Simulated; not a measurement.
# Magnetic order in a calculation of Y₂Mn₂O₇

Y₂Mn₂O₇ (space group Fd3̄m, No. 227). Collinear spins, PBEsol+U. Arrows show the moments; their direction in space is only a way to draw them. Other atoms are drawn small. Thin lines mark a cell that repeats in the calculation.

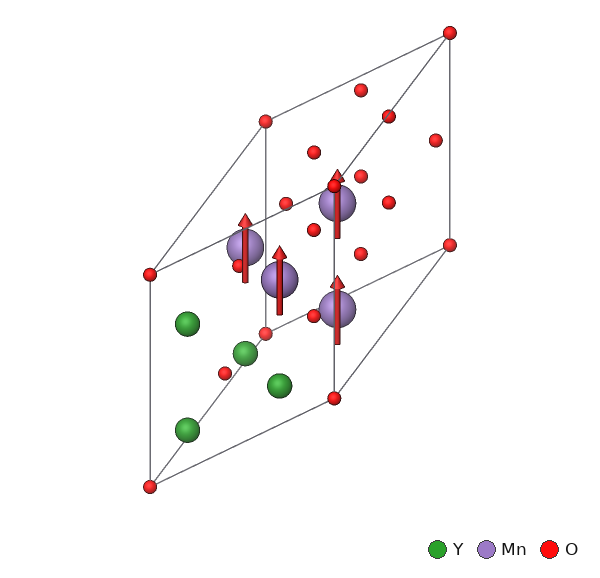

The Mn atoms carry 2.77 μB each, as the program attributes them to the atoms. All Mn moments point the same way: the order is ferromagnetic. One run doesn't tell whether another order has a lower energy.

Run time: 2.3 s on 1 × NVIDIA GB200 with 32 threads of Arm Neoverse V2, shared host (SCF, PBEsol+U, spin-polarised, Y2Mn2O7, 22 atoms, k-mesh 4×4×4, cutoff 420 eV).
